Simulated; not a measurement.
**Run report: LaGa2Pd2, single-point calculation**

- system: LaGa2Pd2 (P4/nmm, 10 atoms in the cell)
- method: DFT PBE, scalar-relativistic, plane waves, PAW, no spin polarisation

The structure derives from a Materials Project entry. Figures and captions count atoms from 1; the log counts them from 0 in places.

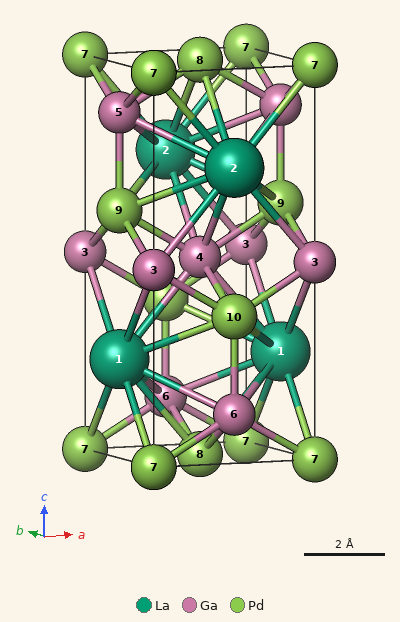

The input geometry (ball-and-stick view of the cell of the calculation, seen slightly off an axis; atoms are numbered from 1 in the order of the input). An atom can appear more than once, as a periodic image.

**Input file**
```yaml
crystal:
  lattice:
    - [4.42218617, 0.0, 0.0]
    - [0.0, 4.42218617, 0.0]
    - [0.0, 0.0, 10.02456095]
  atoms:
    - { symbol: La, position: [0.0, 0.5, 0.25077483] }
    - { symbol: La, position: [0.5, 0.0, 0.74922517] }
    - { symbol: Ga, position: [0.0, 0.0, 0.5] }
    - { symbol: Ga, position: [0.5, 0.5, 0.5] }
    - { symbol: Ga, position: [0.0, 0.5, 0.87623253] }
    - { symbol: Ga, position: [0.5, 0.0, 0.12376747] }
    - { symbol: Pd, position: [0.0, 0.0, 0.0] }
    - { symbol: Pd, position: [0.5, 0.5, 0.0] }
    - { symbol: Pd, position: [0.0, 0.5, 0.62799097] }
    - { symbol: Pd, position: [0.5, 0.0, 0.37200903] }
basis:
  ecutwfc: 420
  fft_grid_basis: typed
kpoints:
  mp_grid: { grid: [8, 8, 4] }
hamiltonian:
  xc: pbe
  pseudopotentials: { kind: paw }
scf:
  occupations: { method: gaussian, width: 0.05 }
output:
  forces: true
  stress: true
  eigenvalues: true
  bader: true
  write_density: true
  volumetric_format: npy
  elf: true
```

Hardware: 2 threads of Arm Neoverse N1, 98 GiB of memory available, shared host.

Launch command:
```bash
dft run input.yaml --threads 2 --pin off --max-ram 4096MiB --backend cpu --events-out ev --progress --plain --runs-dir out
```

**The program's output**
```
Engine: dft, aarch64-unknown-linux-gnu
Pseudopotentials: kind: paw
Pseudopotential: La, paw, valence charge 11, recommended cutoff 420 eV (normal), La.paw
Pseudopotential: Ga, paw, valence charge 13, recommended cutoff 420 eV (normal), Ga.paw
Pseudopotential: Pd, paw, valence charge 18, recommended cutoff 420 eV (normal), Pd.paw
Functional definition: PBE
  parameter kappa = 0.804
  parameter beta = 0.06672455060314922
  exchange = pbe_x(kappa = kappa, mu = beta*pi^2/3)
  correlation = pbe_c(beta = beta)
Crystal: 10 atoms, lattice volume = 196.038 Å³
Basis set: ecut = 420 eV, 3865 PW (Γ), exchange–correlation on 60×60×144 points (8 copies of the dense FFT grid, shifted against one another)
Bands: 88, of which v1, the nominal top of the filled ones, is band 73 counted from 1 (72 counted from 0)
Symmetry: 16 space group operations
Space group: P4/nmm (ITA 129), of the structure as read, at distance tolerance 5.8e-5 Å
k-points: 45 of 256
Non-local potential: La, projectors of the file, l = 0: 3, l = 1: 2, l = 2: 2, l = 3: 3
Non-local potential: Ga, projectors of the file, l = 0: 2, l = 1: 2, l = 2: 3, l = 3: 1
Non-local potential: Pd, projectors of the file, l = 0: 2, l = 1: 2, l = 2: 2, l = 3: 1
PAW form: soft (Blöchl's): semilocal exchange-correlation on the pseudo side does not see the compensation charge
PAW one-centre angular grid: La, 590 points (default); XC on 64 Gauss nodes
PAW one-centre angular grid: Ga, 590 points (default); XC on 64 Gauss nodes
PAW one-centre angular grid: Pd, 590 points (default); XC on 64 Gauss nodes
Initial density: superposition of atomic densities (neutral atoms: chi_scale 0, normalization atom), corrected by the library's trained network
Initial wavefunctions: pseudopotential atomic-orbital guess
Functional: x = pbe(κ = 0.804, μ = 0.2195149727645171), c = pbe(β = 0.06672455060314922)
SCF iter   1: F=—  HF=-55531.873458 eV  |F-HF|=—  |Δ(HF+E_count)|=         —  Δρ=3.38e-3  dr2=2.71e-2  ethr=1.77e-3  ⟨swp⟩=5.8  Hψ=13921  notcnv=0
preconditioner: auto → Kerker (q_TF=auto, 2.598 Å⁻¹)  [metal: Δε(μ)=0.009 eV  Ē_g=10.508 eV  σ=0.050 eV  W_gap=0.10  n_scr=56 (ndim 8)  ℏωp=27.8 eV  f_vac=0.000  D(μ)=8.84/eV (n_scr^D=68)]
SCF iter   2: F=—  HF=-55531.871715 eV  |F-HF|=—  |Δ(HF+E_count)|=   1.74e-3  Δρ=1.95e-3  dr2=9.50e-3  ethr=1.86e-5  ⟨swp⟩=2.0  Hψ=7004  notcnv=0  defer=193
SCF iter   3: F=—  HF=-55531.870852 eV  |F-HF|=—  |Δ(HF+E_count)|=   8.63e-4  Δρ=1.15e-3  dr2=4.30e-3  ethr=6.51e-6  ⟨swp⟩=2.0  Hψ=4904  notcnv=0  defer=193
SCF iter   4: F=—  HF=-55531.870224 eV  |F-HF|=—  |Δ(HF+E_count)|=   6.28e-4  Δρ=3.17e-4  dr2=4.10e-4  ethr=2.94e-6  ⟨swp⟩=2.0  Hψ=4996  notcnv=0  defer=193
SCF iter   5: F=—  HF=-55531.870203 eV  |F-HF|=—  |Δ(HF+E_count)|=   2.10e-5  Δρ=2.17e-4  dr2=1.35e-4  ethr=2.81e-7  ⟨swp⟩=2.0  Hψ=6783  notcnv=0  defer=193
SCF iter   6: F=—  HF=-55531.870191 eV  |F-HF|=—  |Δ(HF+E_count)|=   1.14e-5  Δρ=5.75e-5  dr2=1.21e-5  ethr=9.23e-8  ⟨swp⟩=2.0  Hψ=4737  notcnv=0  defer=193
SCF iter   7: F=—  HF=-55531.870175 eV  |F-HF|=—  |Δ(HF+E_count)|=   1.63e-5  Δρ=1.85e-5  dr2=6.89e-7  ethr=8.29e-9  ⟨swp⟩=2.2  Hψ=5260  notcnv=0  defer=173
SCF iter   8: F=—  HF=-55531.870175 eV  |F-HF|=—  |Δ(HF+E_count)|=   1.54e-9  Δρ=1.00e-5  dr2=2.23e-7  ethr=4.72e-10  ⟨swp⟩=2.0  Hψ=6576  notcnv=0  defer=173
SCF iter   9: F=-55531.870175 eV  HF=-55531.870175 eV  |F-HF|=6.40e-8  |Δ(HF+E_count)|=   1.05e-7  Δρ=4.42e-6  dr2=9.14e-8  ethr=6.85e-11  ⟨swp⟩=8.4  Hψ=17098  notcnv=0
SCF 1 converged in 9 iterations: F = -55531.870175 eV  dr2 = 9.14e-8
  greatest PAW one-centre occupation: 0.999 electrons in one spin orbital (limit 2), on the Pd atom at site 7 (counted from 0), in its partial waves of l = 0
```

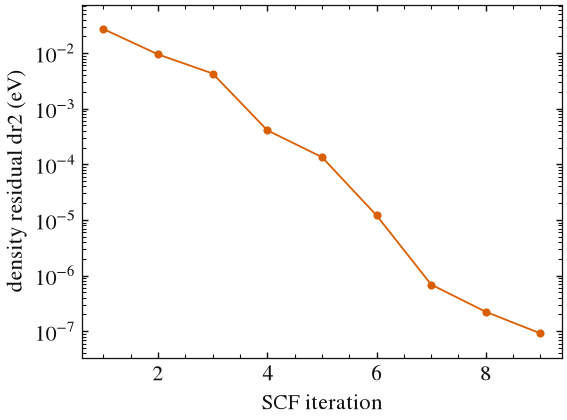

Convergence of the self-consistent field: density residual dr2 against the SCF iteration. The residual falls at every step.

```
SCF converged after 9 iterations
Free energy (F): -55531.870175 eV
Harris-Foulkes:  -55531.870175 eV  (|F-HF|=6.40e-8)
Internal energy: -55531.859018 eV  (E = F + TS)
E sigma→0 (E₀):  -55531.864597 eV
Entropy (-TS):   -0.011156 eV (-1.116 meV/atom)
Fermi energy:    14.053420 eV
--- Per-component energies (eV) ---
  E_band       = -944.129930
  E_kinetic    = 2908.810974
  E_local      = -18189.456257  (includes V_loc(G=0)·N_el)
  E_nonlocal   = 2748.252751
  E_hartree    = 8025.345120
  E_xc         = -1235.795624
  E_vxc        = -1381.415351  (∫ρ·V_xc dr)
  E_paw        = -33783.234697  (= ΣΔE_a)
  E_vpaw       = -3081.003525  (= ΣTr[D̂ρ^β])
  E_aug_tail   = 0.000334  (compensation charges beyond the density's cutoff)
  E_ewald      = -16005.781620
  E_smearing   = -0.011156  (= −TS)
  E_closure    = -0.000000  (closes the sum)
  Σ components = -55531.870175   (vs F -55531.870175, Δ=0.00e0)
--- Forces (eV/Å), atoms counted from 1 ---
  atom   1  La     0.00000000     0.00000000    -0.05484047
  atom   2  La     0.00000000     0.00000000     0.05484047
  atom   3  Ga     0.00000000     0.00000000     0.00000000
  atom   4  Ga     0.00000000     0.00000000    -0.00000000
  atom   5  Ga     0.00000000     0.00000000     0.00829673
  atom   6  Ga     0.00000000     0.00000000    -0.00829673
  atom   7  Pd     0.00000000     0.00000000     0.00000000
  atom   8  Pd     0.00000000     0.00000000    -0.00000000
  atom   9  Pd     0.00000000     0.00000000     0.02212214
  atom  10  Pd     0.00000000     0.00000000    -0.02212214
  max |Σ_I F_I| component: 0.00e0 eV/Å
--- Stress (GPa, compression-positive) ---
        2.331819       0.000000       0.000000
        0.000000       2.331819       0.000000
        0.000000       0.000000       2.160137
  P = ⅓ Tr σ = 2.2746 GPa (22.746 kbar)
--- Band table (eV; the first three rows and the last of 45) ---
  k-point 0: bands = ["-70.7555", "-70.7554", "-70.6211", "-70.6151", "-36.4923", "-36.4908", "-36.4874", "-36.4874", "-36.4865", "-36.4865", "-36.3825", "-36.3825", "-36.3637", "-36.3541", "-36.3339", "-36.3339", "-18.6337", "-18.6322", "-2.4898", "-2.4317", "-2.2900", "-2.2900", "-2.2826", "-2.2826", "-0.6078", "-0.5746", "-0.5159", "-0.5048", "-0.5048", "-0.4478", "-0.4470", "-0.4470", "-0.4317", "-0.4229", "-0.4098", "-0.4072", "-0.3881", "-0.3856", "-0.3856", "-0.3836", "-0.3791", "-0.3730", "-0.3730", "-0.3367", "5.1377", "6.2649", "7.0099", "8.5422", "9.4592", "9.5937", "9.9144", "9.9144", "9.9977", "9.9977", "10.0060", "10.0230", "10.0261", "10.7746", "10.9503", "10.9609", "10.9609", "11.0012", "11.1946", "11.2265", "11.2265", "11.8631", "12.5859", "12.8697", "13.4024", "13.6397", "13.6397", "13.8908", "13.8908", "14.5751", "14.6217", "15.2265", "15.7528", "15.7528", "15.8516", "15.9392", "16.0124", "16.0124", "16.0230", "16.0328", "16.0328", "16.0682", "16.1079", "16.1874"]
  k-point 1: bands = ["-70.7555", "-70.7554", "-70.6211", "-70.6151", "-36.4923", "-36.4908", "-36.4874", "-36.4874", "-36.4865", "-36.4865", "-36.3825", "-36.3825", "-36.3637", "-36.3542", "-36.3339", "-36.3339", "-18.6334", "-18.6324", "-2.4817", "-2.4404", "-2.2891", "-2.2891", "-2.2836", "-2.2836", "-0.6078", "-0.5739", "-0.5159", "-0.5047", "-0.5047", "-0.4479", "-0.4470", "-0.4470", "-0.4313", "-0.4235", "-0.4096", "-0.4072", "-0.3879", "-0.3853", "-0.3853", "-0.3843", "-0.3791", "-0.3733", "-0.3733", "-0.3367", "5.2300", "6.0633", "7.0986", "8.5467", "9.4168", "9.7068", "9.8110", "9.8110", "10.0012", "10.0019", "10.0063", "10.1336", "10.1336", "10.7727", "10.8913", "10.8913", "10.9520", "11.0994", "11.2244", "11.2842", "11.2842", "11.8630", "12.3083", "12.5859", "13.6134", "13.6134", "13.8218", "13.8218", "14.1134", "14.5338", "14.7275", "15.1401", "15.7619", "15.8106", "15.8106", "15.8523", "16.0041", "16.0041", "16.0169", "16.0169", "16.0488", "16.0679", "16.1079", "16.1786"]
  k-point 2: bands = ["-70.7555", "-70.7554", "-70.6211", "-70.6151", "-36.4922", "-36.4908", "-36.4874", "-36.4874", "-36.4865", "-36.4865", "-36.3825", "-36.3825", "-36.3637", "-36.3542", "-36.3339", "-36.3339", "-18.6331", "-18.6328", "-2.4644", "-2.4584", "-2.2873", "-2.2873", "-2.2854", "-2.2854", "-0.6078", "-0.5732", "-0.5159", "-0.5047", "-0.5047", "-0.4479", "-0.4470", "-0.4470", "-0.4308", "-0.4242", "-0.4094", "-0.4073", "-0.3876", "-0.3851", "-0.3849", "-0.3849", "-0.3791", "-0.3737", "-0.3737", "-0.3367", "5.3734", "5.8345", "7.1647", "8.5512", "9.3812", "9.7607", "9.7607", "9.8486", "9.9441", "9.9773", "10.0065", "10.2221", "10.2221", "10.7708", "10.8293", "10.8293", "10.9538", "11.2533", "11.2790", "11.3291", "11.3291", "11.8629", "11.8927", "12.5859", "13.5890", "13.5890", "13.7550", "13.7550", "14.5174", "14.8475", "14.8781", "14.9839", "15.3659", "15.8529", "15.9237", "15.9237", "15.9237", "15.9237", "16.0167", "16.0167", "16.0507", "16.0677", "16.1080", "16.1695"]
  k-point 44: bands = ["-70.7555", "-70.7555", "-70.6181", "-70.6181", "-36.4913", "-36.4913", "-36.4882", "-36.4882", "-36.4868", "-36.4868", "-36.3879", "-36.3879", "-36.3587", "-36.3587", "-36.3295", "-36.3295", "-18.6149", "-18.6149", "-2.4644", "-2.4644", "-2.4607", "-2.4607", "-2.4090", "-2.4090", "-0.5450", "-0.5450", "-0.5158", "-0.5158", "-0.5034", "-0.5034", "-0.4597", "-0.4597", "-0.4152", "-0.4152", "-0.4055", "-0.4055", "-0.3908", "-0.3908", "-0.3906", "-0.3906", "-0.3781", "-0.3781", "-0.3763", "-0.3763", "7.2244", "7.2244", "7.6116", "7.6116", "9.4361", "9.4361", "9.5830", "9.5830", "10.8045", "10.8045", "10.8191", "10.8191", "10.8441", "10.8441", "10.9428", "10.9428", "11.2071", "11.2071", "11.2080", "11.2080", "11.5810", "11.5810", "11.5991", "11.5991", "11.7597", "11.7597", "13.2679", "13.2679", "13.5154", "13.5154", "13.6709", "13.6709", "13.7752", "13.7752", "15.9535", "15.9535", "15.9646", "15.9646", "16.0481", "16.0481", "16.0998", "16.0998", "16.0998", "16.0998"]
--- Bader charges: 10 sites ---
  site symbol  charge [e]  shift [e]
     0     La      1.5044     0.0000
     1     La      1.5044     0.0000
     2     Ga      0.1400     0.0006
     3     Ga      0.1400     0.0006
     4     Ga      0.1841     0.0006
     5     Ga      0.1840     0.0006
     6     Pd     -0.7689     0.0006
     7     Pd     -0.7689     0.0006
     8     Pd     -1.0595     0.0006
     9     Pd     -1.0595     0.0006
  estimated error of the sums over rays = 1.0e-3 e
```

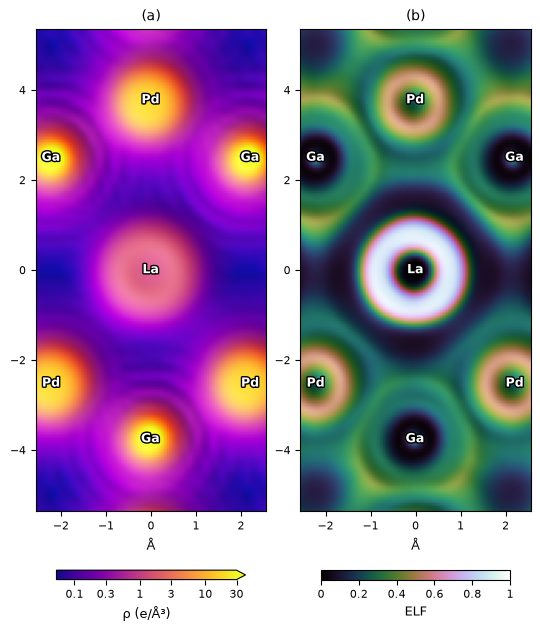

(a) valence charge density (pseudo); (b) electron localisation function on the (100) plane of the conventional cell. The section cuts through La, Ga and Pd sites. La–Ga (3.34 Å): ρ is about 0.12 e/Å³ halfway; the ELF is about 0.10 at the midpoint; no localised pair between them. La–Pd (3.35 Å): ρ at the midpoint is about 0.13 e/Å³; the ELF is about 0.15 at the midpoint (no localised pair between them). Ga–Pd (2.56 Å): the density is about 0.36 e/Å³ at the midpoint; the ELF is about 0.30 at the midpoint; no localised pair between them. La–Ga (3.75 Å): the density is about 0.08 e/Å³ at the midpoint; the ELF is about 0.10 at the midpoint; no localised pair between them. Away from the nuclei the density in this plane falls to 0.05 e/Å³ at its lowest. The strong features right at La and Pd lie inside the PAW spheres (semicore, d or f shells) and say nothing about bonding. The fields are those of the smooth PAW valence density.

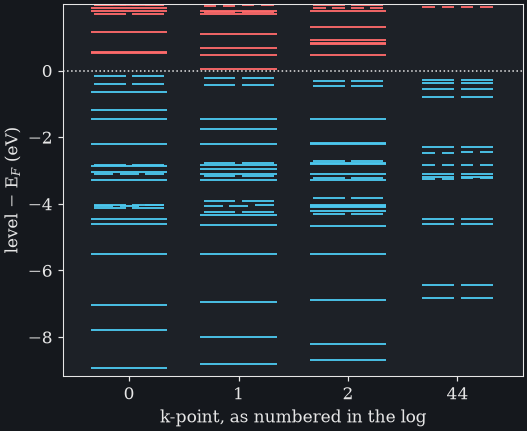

Kohn–Sham levels near the Fermi level (dotted) at the few k-points that the log prints; levels within 0.02 eV of each other stand side by side. The system is metallic on the full mesh.

**Results in brief**

```csv
quantity,value
outcome,converged
space group (tolerance 0.01 Å),P4/nmm (129)
electrons treated,146
free energy,−55531.8702 eV
Fermi energy,14.053 eV
gap on the k-point mesh,none (metallic)
pressure,2.27 GPa
largest force (length of the vector),0.055 eV/Å
wall time,1.9 min (CPU time 3.8 min)
peak memory,0.87 GiB
```
